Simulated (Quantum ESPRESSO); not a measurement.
## ZnGaAsSe: band edges against volume

How do the gap and the masses of ZnGaAsSe follow its volume? The cell was relaxed beforehand at this level; its volume lies 4.9 % under that of the starting entry.

Method: DFT PBEsol, scalar-relativistic, plane waves, GBRV ultrasoft pseudopotentials, in Quantum ESPRESSO 7.5.

## (1) Starting point

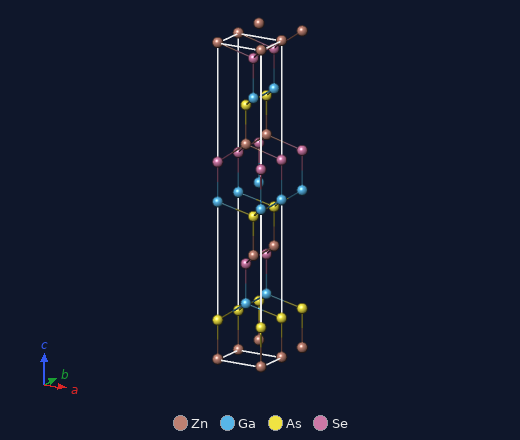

The cell as given, slightly off an axis (zinc pink, gallium blue, arsenic yellow, selenium pink). 1×2×1 cells are drawn. This picture shows the conventional cell, with its axes. Bonds to atoms that aren't drawn are left out. Some periodic images of atoms are drawn too.

Structure file:

```cif
data_structure
_symmetry_space_group_name_H-M 'R3m:H'
_symmetry_Int_Tables_number 160
_cell_length_a 3.9876
_cell_length_b 3.9876
_cell_length_c 19.6152
_cell_angle_alpha 90.000
_cell_angle_beta 90.000
_cell_angle_gamma 120.000
_cell_volume 270.11
loop_
_atom_site_label
_atom_site_type_symbol
_atom_site_symmetry_multiplicity
_atom_site_Wyckoff_symbol
_atom_site_fract_x
_atom_site_fract_y
_atom_site_fract_z
_atom_site_occupancy
Zn1 Zn 3 a 0.00000 0.00000 0.00185 1
Ga1 Ga 3 a 0.33333 0.66667 0.16523 1
As1 As 3 a 0.00000 0.00000 0.12525 1
Se1 Se 3 a 0.33333 0.66667 0.29100 1
```

## (2) Ground state

The ground state of the cell from which the strained cells are made.

The input, scf.in:

```
 &control
    calculation='scf',
    prefix='x',
    outdir='./tmp',
    pseudo_dir='./pseudo',
    tprnfor=.true.,
    tstress=.true.,
 /
 &system
    ibrav=0,
    nat=4,
    ntyp=4,
    ecutwfc=45.0,
    ecutrho=270.0,
    occupations='fixed',
    nbnd=27,
 /
 &electrons
    conv_thr=1.0d-12,
    mixing_beta=0.7,
    electron_maxstep=100,
 /
ATOMIC_SPECIES
 Zn     65.3800  Zn.upf
 Ga     69.7230  Ga.upf
 As     74.9216  As.upf
 Se     78.9710  Se.upf
CELL_PARAMETERS angstrom
     1.993795747    1.151118675    6.538405217
    -1.993795747    1.151118675    6.538405217
     0.000000000   -2.302236858    6.538405304
ATOMIC_POSITIONS crystal
 Zn     0.998147583   0.998147583   0.998147583
 Ga     0.501438583   0.501438583   0.501438583
 As     0.874745409   0.874745409   0.874745409
 Se     0.375667425   0.375667425   0.375667425
K_POINTS automatic
 9 9 9 0 0 0
```

Run with:

```console
$ OMP_NUM_THREADS=1 mpirun -n 8 pw.x -nk 8 -in scf.in > scf.out
```

Log:

```text
Program PWSCF v.7.5

     This program is part of the open-source Quantum ESPRESSO suite
     for quantum simulation of materials; please cite
         "P. Giannozzi et al., J. Phys.:Condens. Matter 21 395502 (2009);
         "P. Giannozzi et al., J. Phys.:Condens. Matter 29 465901 (2017);
         "P. Giannozzi et al., J. Chem. Phys. 152 154105 (2020);
     in publications or presentations arising from this work. More details at

     Message from routine setup:
[...]
Total force =     0.000029     Total SCF correction =     0.000000

     Computing stress (Cartesian axis) and pressure

          total   stress  (Ry/bohr**3)                   (kbar)     P=       -0.13
  -0.00000101  -0.00000000   0.00000000           -0.15       -0.00        0.00
  -0.00000000  -0.00000101   0.00000000           -0.00       -0.15        0.00
   0.00000000   0.00000000  -0.00000056            0.00        0.00       -0.08

     Writing all to output data dir ./tmp/x.save/ :
     XML data file, charge density, pseudopotentials, collected wavefunctions

   JOB DONE.
[key lines of the parts left out:]
!    total energy              =    -959.65833497 Ry
convergence has been achieved in  18 iterations
```

It took 46 s on 8 MPI ranks of AMD EPYC 9R14 (Zen 4), shared host; peak memory 0.16 GiB.

Numbers from this step:

```
free energy                  : -13056.8168 eV
energy per atom              : -3264.2042 eV
volume per atom              : 22.51 Å³
pressure                     : -0.01267 GPa
gap on the ground-state mesh : 0.7401 eV
```

At this level the gap is 0.74 eV on the k-mesh of the self-consistent run, which can miss the band edges.

## (3) Cell, V/V0 = 1

Only what the input leaves free is relaxed, among it some of the cell's degrees of freedom.

The unstrained member of the series.

relax.in, as its differences from scf.in of step 2:

```diff
@@ -1,3 +1,3 @@
  &control
-    calculation='scf',
+    calculation='vc-relax',
     prefix='x',
@@ -7,2 +7,5 @@
     tstress=.true.,
+    forc_conv_thr=1.5d-04,
+    etot_conv_thr=1.0d-06,
+    nstep=40,
  /
@@ -14,9 +17,16 @@
     ecutrho=270.0,
-    occupations='fixed',
-    nbnd=27,
+    occupations='smearing',
+    smearing='gaussian',
+    degauss=0.001,
  /
  &electrons
-    conv_thr=1.0d-12,
+    conv_thr=1.0d-10,
     mixing_beta=0.7,
     electron_maxstep=100,
+ /
+ &ions
+ /
+ &cell
+    press_conv_thr=0.1,
+    cell_dofree='shape',
  /
```

Run with:

```console
$ OMP_NUM_THREADS=1 mpirun -n 8 pw.x -nk 8 -in relax.in > relax.out
```

Log:

```text
[banner, memory and clock lines left out]
Program PWSCF v.7.5

     Message from routine setup:
     using ibrav=0 with symmetry is DISCOURAGED, use correct ibrav instead

     G-vector sticks info

     bravais-lattice index     =            0
     lattice parameter (alat)  =      13.0994  a.u.
     unit-cell volume          =     607.6037 (a.u.)^3
     number of atoms/cell      =            4
     number of atomic types    =            4
[...]
Total force =     0.000040     Total SCF correction =     0.000023
     SCF correction compared to forces is large: reduce conv_thr to get better values

     Computing stress (Cartesian axis) and pressure

          total   stress  (Ry/bohr**3)                   (kbar)     P=       -0.12
[...]
0.00000000  -0.00000093   0.00000000            0.00       -0.14        0.00
  -0.00000000   0.00000000  -0.00000049           -0.00        0.00       -0.07

     XML data file, charge density, pseudopotentials, collected wavefunctions
[key lines of the parts left out:]
!    total energy              =    -959.65833512 Ry
the Fermi energy is     7.1294 ev
convergence has been achieved in  18 iterations
```

It took 99 s on 8 MPI ranks; peak memory 0.17 GiB; 13 min of CPU time.

Little changed from the start: no atom moved by 0.005 Å and no cell edge by 0.1 %.

The pressure is -0.01 GPa.

## (4) Band edges, V/V0 = 1

Central differences along 13 directions give the curvature at each extremum. Two step lengths are used, which the caption names.

The input, bands.in:

```
 &control
  verbosity = 'high'
    calculation='bands',
    prefix='x',
    outdir='./tmp',
    pseudo_dir='./pseudo',
 /
 &system
  nbnd = 35
    ibrav=0,
    nat=4,
    ntyp=4,
    ecutwfc=45.0,
    ecutrho=270.0,
    occupations='smearing',
    smearing='gaussian',
    degauss=0.001,
 /
 &electrons
  diago_full_acc = .true.
  diago_thr_init = 1.0d-9
    conv_thr=1.0d-10,
    mixing_beta=0.7,
    electron_maxstep=100,
 /
  ATOMIC_SPECIES
 Zn     65.3800  Zn.upf
 Ga     69.7230  Ga.upf
 As     74.9216  As.upf
 Se     78.9710  Se.upf
CELL_PARAMETERS angstrom
     1.993795747    1.151118675    6.538405217
    -1.993795747    1.151118675    6.538405217
     0.000000000   -2.302236858    6.538405304
ATOMIC_POSITIONS crystal
 Zn     0.998147583   0.998147583   0.998147583
 Ga     0.501438583   0.501438583   0.501438583
 As     0.874745409   0.874745409   0.874745409
 Se     0.375667425   0.375667425   0.375667425
K_POINTS crystal
 159
   0.000000000  0.000000000  0.000000000 1
   0.002538580 -0.002538580  0.000000000 1
   0.001465650  0.001465650 -0.002931299 1
   0.008324956  0.008324956  0.008324956 1
   0.002831418 -0.000758676 -0.002072741 1
   0.000758676 -0.002831418  0.002072741 1
   0.007681680  0.004091586  0.005886633 1
  -0.004091586 -0.007681680 -0.005886633 1
      [... 151 more points cut here ...]
```

Run with:

```console
$ OMP_NUM_THREADS=1 mpirun -n 8 pw.x -nk 8 -in bands.in > bands.out
```

Log:

```text
[banner, memory and clock lines left out]
Program PWSCF v.7.5

     Atomic positions and unit cell read from directory:
     ./tmp/x.save/

     Message from routine setup:
     using ibrav=0 with symmetry is DISCOURAGED, use correct ibrav instead

     G-vector sticks info

     bravais-lattice index     =            0
     lattice parameter (alat)  =      13.0994  a.u.
     unit-cell volume          =     607.6037 (a.u.)^3
     number of atoms/cell      =            4
     number of atomic types    =            4
     number of electrons       =        50.00
[...]
14.9395  15.2961  17.3743

          k = 0.0000 0.0088 0.0000 (  3009 PWs)   bands (ev):

[...]
14.9395  15.2961  17.3743

          k =-0.0000 0.0000 0.0088 (  3009 PWs)   bands (ev):

[...]
14.9381  15.2961  17.3731

     [... levels at further points cut ...]
          k = 0.0191-0.0191-0.0191 (  3009 PWs)   bands (ev):

[...]
0.1122   0.2098   0.2099   0.7516   5.6084   5.6221   6.7268   6.8581
     6.8951   7.7042   8.4919  11.2773  11.2914  11.3744  12.4879  12.5017
    14.9473  15.3126  17.3562

     XML data file, pseudopotentials, collected wavefunctions
```

Elapsed: 40 s, on 8 MPI ranks; peak memory 0.12 GiB; 5.3 min of CPU time.

Principal masses from central differences at 0.008 and 0.03 1/Å; none where several bands meet, where no mass tensor could be fitted or where the gap at the point is too small for a parabola; 0.04 and 0.08 1/Å away from Γ, extrapolated to zero step, since the plane-wave count jumps with k. Band extrema:

| band | point | k1 | k2 | k3 | valleys in the zone | degeneracy | E - E_VBM (eV) | direct gap there (eV) | m1 (m_e) | m2 (m_e) | m3 (m_e) | DOS mass of one valley (m_e) | conductivity mass (m_e) | non-parabolicity (1/eV) |
| --- | --- | --- | --- | --- | --- | --- | --- | --- | --- | --- | --- | --- | --- | --- |
| conduction | Γ | 0 | 0 | 0 | 1 | 1 | 0.7401 | 0.7401 | 0.0473 | 0.0473 | 0.0609 | 0.0515 | 0.0511 | 1.3 |
| conduction | F | 0 | -0.5 | 0.5 | 3 | 1 | 1.337 | 2.269 | 0.149 | 0.163 | 0.686 | 0.255 | 0.209 | - |
| valence | Γ | 0 | 0 | 0 | 1 | 2 | 0 | 0.7401 | - | - | - | - | - | - |

The gap is 0.740 eV.

## (5) Cell, V/V0 = 0.98

The volume is imposed; shape and ions relax where symmetry leaves them free.

The cell differs from the one that the last finished run ended in (a 6.932 → 6.885 Å, b 6.932 → 6.885 Å, c 6.932 → 6.885 Å).

relax.in, as its differences from that of step 3:

```diff
@@ -38,5 +38,5 @@
 CELL_PARAMETERS angstrom
-     1.993795747    1.151118675    6.538405217
-    -1.993795747    1.151118675    6.538405217
-     0.000000000   -2.302236858    6.538405304
+     1.980414164    1.143392813    6.494521981
+    -1.980414164    1.143392813    6.494521981
+     0.000000000   -2.286785138    6.494522067
 ATOMIC_POSITIONS crystal
```

Run with:

```console
$ OMP_NUM_THREADS=1 mpirun -n 8 pw.x -nk 8 -in relax.in > relax.out
```

Log:

```text
[banner, memory and clock lines left out]
Program PWSCF v.7.5

     Message from routine setup:
     using ibrav=0 with symmetry is DISCOURAGED, use correct ibrav instead

     G-vector sticks info

     bravais-lattice index     =            0
     lattice parameter (alat)  =      13.0114  a.u.
     unit-cell volume          =     595.4516 (a.u.)^3
     number of atoms/cell      =            4
     number of atomic types    =            4
[...]
atom    4 type  4   force =     0.00000000   -0.00000000   -0.00005774

     Total force =     0.000132     Total SCF correction =     0.000008

     Computing stress (Cartesian axis) and pressure

          total   stress  (Ry/bohr**3)                   (kbar)     P=       14.20
[...]
0.00000000   0.00009656   0.00000000            0.00       14.20        0.00
   0.00000000   0.00000000   0.00009652            0.00        0.00       14.20

     XML data file, charge density, pseudopotentials, collected wavefunctions
[key lines of the parts left out:]
!    total energy              =    -959.65746565 Ry
the Fermi energy is     7.4785 ev
convergence has been achieved in  18 iterations
```

Wall time 2.3 min (8 MPI ranks); peak memory 0.17 GiB.

Little changed from the start: no atom moved by 0.005 Å and no cell edge by 0.1 %.

The pressure is 1.42 GPa.

## (6) Band edges, V/V0 = 0.98

The input, bands.in:

```
 &control
  verbosity = 'high'
    calculation='bands',
    prefix='x',
    outdir='./tmp',
    pseudo_dir='./pseudo',
 /
 &system
  nbnd = 35
    ibrav=0,
    nat=4,
    ntyp=4,
    ecutwfc=45.0,
    ecutrho=270.0,
    occupations='smearing',
    smearing='gaussian',
    degauss=0.001,
 /
 &electrons
  diago_full_acc = .true.
  diago_thr_init = 1.0d-9
    conv_thr=1.0d-10,
    mixing_beta=0.7,
    electron_maxstep=100,
 /
  ATOMIC_SPECIES
 Zn     65.3800  Zn.upf
 Ga     69.7230  Ga.upf
 As     74.9216  As.upf
 Se     78.9710  Se.upf
CELL_PARAMETERS angstrom
     1.980354058    1.143358111    6.494916219
    -1.980354058    1.143358111    6.494916219
     0.000000000   -2.286715734    6.494916305
ATOMIC_POSITIONS crystal
 Zn     0.998175267   0.998175267   0.998175267
 Ga     0.501416726   0.501416726   0.501416726
 As     0.874771742   0.874771742   0.874771742
 Se     0.375635265   0.375635265   0.375635265
K_POINTS crystal
 159
   0.000000000  0.000000000  0.000000000 1
   0.002521465 -0.002521465  0.000000000 1
   0.001455769  0.001455769 -0.002911537 1
   0.008269584  0.008269584  0.008269584 1
   0.002812329 -0.000753561 -0.002058767 1
   0.000753561 -0.002812329  0.002058767 1
   0.007630424  0.004064534  0.005847479 1
  -0.004064534 -0.007630424 -0.005847479 1
      [... 151 more points cut here ...]
```

Run with:

```console
$ OMP_NUM_THREADS=1 mpirun -n 8 pw.x -nk 8 -in bands.in > bands.out
```

Log:

```text
[banner, memory and clock lines left out]
Program PWSCF v.7.5

     Atomic positions and unit cell read from directory:
     ./tmp/x.save/
     Atomic positions from file used, from input discarded

     Message from routine setup:
     using ibrav=0 with symmetry is DISCOURAGED, use correct ibrav instead

     G-vector sticks info

     bravais-lattice index     =            0
     lattice parameter (alat)  =      13.0114  a.u.
     unit-cell volume          =     595.4516 (a.u.)^3
     number of atoms/cell      =            4
     number of atomic types    =            4
[...]
15.2349  15.6435  17.7690

          k = 0.0000 0.0088 0.0000 (  2967 PWs)   bands (ev):

[...]
15.2349  15.6435  17.7690

          k = 0.0000 0.0000 0.0088 (  2967 PWs)   bands (ev):

[...]
15.2334  15.6435  17.7682

     [... levels at further points cut ...]
          k = 0.0190-0.0190-0.0190 (  2968 PWs)   bands (ev):

[...]
0.3115   0.4157   0.4158   0.8973   5.8451   5.8588   6.9984   7.1296
     7.1634   8.0857   8.8001  11.5516  11.5660  11.6391  12.7486  12.7626
    15.2437  15.6597  17.7443

     XML data file, pseudopotentials, collected wavefunctions
```

The job ended after 40 s (8 MPI ranks; peak memory 0.16 GiB).

Principal masses from central differences at 0.008 and 0.03 1/Å; none where several bands meet, where no mass tensor could be fitted or where the gap at the point is too small for a parabola; 0.04 and 0.08 1/Å away from Γ, extrapolated to zero step, since the plane-wave count jumps with k. Band extrema:

| band | point | k1 | k2 | k3 | valleys in the zone | degeneracy | E - E_VBM (eV) | direct gap there (eV) | m1 (m_e) | m2 (m_e) | m3 (m_e) | DOS mass of one valley (m_e) | conductivity mass (m_e) | non-parabolicity (1/eV) |
| --- | --- | --- | --- | --- | --- | --- | --- | --- | --- | --- | --- | --- | --- | --- |
| conduction | Γ | 0 | 0 | 0 | 1 | 1 | 0.8595 | 0.8595 | 0.054 | 0.054 | 0.0666 | 0.0579 | 0.0576 | 1.2 |
| conduction | F | 0 | 0.5 | 0.5 | 3 | 1 | 1.365 | 2.329 | 0.155 | 0.166 | 0.631 | 0.253 | 0.213 | - |
| valence | Γ | 0 | 0 | 0 | 1 | 2 | 0 | 0.8595 | - | - | - | - | - | - |

The gap is 0.860 eV, +119 meV against the first member of the series.

## (7) Cell, V/V0 = 1.02

The cell differs from the one that the last finished run ended in (a 6.886 → 6.978 Å, b 6.886 → 6.978 Å, c 6.886 → 6.978 Å).

relax.in, as its differences from that of step 5:

```diff
@@ -38,5 +38,5 @@
 CELL_PARAMETERS angstrom
-     1.980414164    1.143392813    6.494521981
-    -1.980414164    1.143392813    6.494521981
-     0.000000000   -2.286785138    6.494522067
+     2.007000077    1.158742200    6.581707176
+    -2.007000077    1.158742200    6.581707176
+     0.000000000   -2.317483904    6.581707263
 ATOMIC_POSITIONS crystal
```

Run with:

```console
$ OMP_NUM_THREADS=1 mpirun -n 8 pw.x -nk 8 -in relax.in > relax.out
```

Log:

```text
[banner, memory and clock lines left out]
Program PWSCF v.7.5

     Message from routine setup:
     using ibrav=0 with symmetry is DISCOURAGED, use correct ibrav instead

     G-vector sticks info

     bravais-lattice index     =            0
     lattice parameter (alat)  =      13.1861  a.u.
     unit-cell volume          =     619.7557 (a.u.)^3
     number of atoms/cell      =            4
     number of atomic types    =            4
[...]
atom    4 type  4   force =    -0.00000000    0.00000000    0.00010200

     Total force =     0.000167     Total SCF correction =     0.000003

     Computing stress (Cartesian axis) and pressure

          total   stress  (Ry/bohr**3)                   (kbar)     P=      -12.94
[...]
0.00000000  -0.00008805   0.00000000            0.00      -12.95        0.00
   0.00000000   0.00000000  -0.00008787            0.00        0.00      -12.93

     XML data file, charge density, pseudopotentials, collected wavefunctions
[key lines of the parts left out:]
!    total energy              =    -959.65807524 Ry
the Fermi energy is     6.8841 ev
convergence has been achieved in  19 iterations
```

Wall time 2.5 min (8 MPI ranks); peak memory 0.17 GiB; 20 min of CPU time.

Little changed from the start: no atom moved by 0.005 Å and no cell edge by 0.1 %.

The pressure is -1.29 GPa.

## (8) Band edges, V/V0 = 1.02

The input, bands.in:

```
 &control
  verbosity = 'high'
    calculation='bands',
    prefix='x',
    outdir='./tmp',
    pseudo_dir='./pseudo',
 /
 &system
  nbnd = 35
    ibrav=0,
    nat=4,
    ntyp=4,
    ecutwfc=45.0,
    ecutrho=270.0,
    occupations='smearing',
    smearing='gaussian',
    degauss=0.001,
 /
 &electrons
  diago_full_acc = .true.
  diago_thr_init = 1.0d-9
    conv_thr=1.0d-10,
    mixing_beta=0.7,
    electron_maxstep=100,
 /
  ATOMIC_SPECIES
 Zn     65.3800  Zn.upf
 Ga     69.7230  Ga.upf
 As     74.9216  As.upf
 Se     78.9710  Se.upf
CELL_PARAMETERS angstrom
     2.007007644    1.158746569    6.581657545
    -2.007007644    1.158746569    6.581657545
     0.000000000   -2.317492642    6.581657632
ATOMIC_POSITIONS crystal
 Zn     0.998119582   0.998119582   0.998119582
 Ga     0.501458463   0.501458463   0.501458463
 As     0.874723560   0.874723560   0.874723560
 Se     0.375697395   0.375697395   0.375697395
K_POINTS crystal
 159
   0.000000000  0.000000000  0.000000000 1
   0.002555401 -0.002555401  0.000000000 1
   0.001475362  0.001475362 -0.002950723 1
   0.008380027  0.008380027  0.008380027 1
   0.002850180 -0.000763703 -0.002086476 1
   0.000763703 -0.002850180  0.002086476 1
   0.007732515  0.004118632  0.005925574 1
  -0.004118632 -0.007732515 -0.005925574 1
      [... 151 more points cut here ...]
```

Run with:

```console
$ OMP_NUM_THREADS=1 mpirun -n 8 pw.x -nk 8 -in bands.in > bands.out
```

Log:

```text
[banner, memory and clock lines left out]
Program PWSCF v.7.5

     Atomic positions and unit cell read from directory:
     ./tmp/x.save/

     Message from routine setup:
     using ibrav=0 with symmetry is DISCOURAGED, use correct ibrav instead

     G-vector sticks info

     bravais-lattice index     =            0
     lattice parameter (alat)  =      13.1861  a.u.
     unit-cell volume          =     619.7557 (a.u.)^3
     number of atoms/cell      =            4
     number of atomic types    =            4
     number of electrons       =        50.00
[...]
14.6525  14.9619  16.9948

          k = 0.0000 0.0089 0.0000 (  3169 PWs)   bands (ev):

[...]
14.6525  14.9619  16.9948

          k = 0.0000 0.0000 0.0089 (  3165 PWs)   bands (ev):

[...]
14.6510  14.9620  16.9934

     [... levels at further points cut ...]
          k = 0.0192-0.0192-0.0192 (  3148 PWs)   bands (ev):

[...]
-0.0825   0.0093   0.0093   0.6156   5.3796   5.3932   6.4669   6.5978
     6.6384   7.3402   8.1925  11.0148  11.0286  11.1173  12.2350  12.2487
    14.6591  14.9787  16.9795

     XML data file, pseudopotentials, collected wavefunctions
```

Wall time 39 s (8 MPI ranks); peak memory 0.16 GiB.

Principal masses from central differences at 0.008 and 0.03 1/Å; none where several bands meet, where no mass tensor could be fitted or where the gap at the point is too small for a parabola; 0.04 and 0.08 1/Å away from Γ, extrapolated to zero step, since the plane-wave count jumps with k. Band extrema:

| band | point | k1 | k2 | k3 | valleys in the zone | degeneracy | E - E_VBM (eV) | direct gap there (eV) | m1 (m_e) | m2 (m_e) | m3 (m_e) | DOS mass of one valley (m_e) | conductivity mass (m_e) | non-parabolicity (1/eV) |
| --- | --- | --- | --- | --- | --- | --- | --- | --- | --- | --- | --- | --- | --- | --- |
| conduction | Γ | 0 | 0 | 0 | 1 | 1 | 0.6256 | 0.6256 | 0.0409 | 0.0409 | 0.055 | 0.0452 | 0.0447 | 1.5 |
| conduction | F | 0 | 0.5 | 0.5 | 3 | 1 | 1.308 | 2.209 | 0.144 | 0.16 | 0.74 | 0.257 | 0.206 | - |
| valence | Γ | 0 | 0 | 0 | 1 | 2 | 0 | 0.6256 | - | - | - | - | - | - |

The gap is 0.626 eV, -114 meV against the first member of the series.

(Part 1 of 3 ends here.)

[Launcher and loader lines and one remark on files are left out of these logs.]

[Logs are printed without paths, hosts, clocks, repeated set-up lines and the standing remarks that a program may print on its own settings, such as how far it seeks lower states.]

[Hosts, paths, dates, database ids (printed as entryN), source tags and the programs' standing remarks are cut or masked in the printed files.]
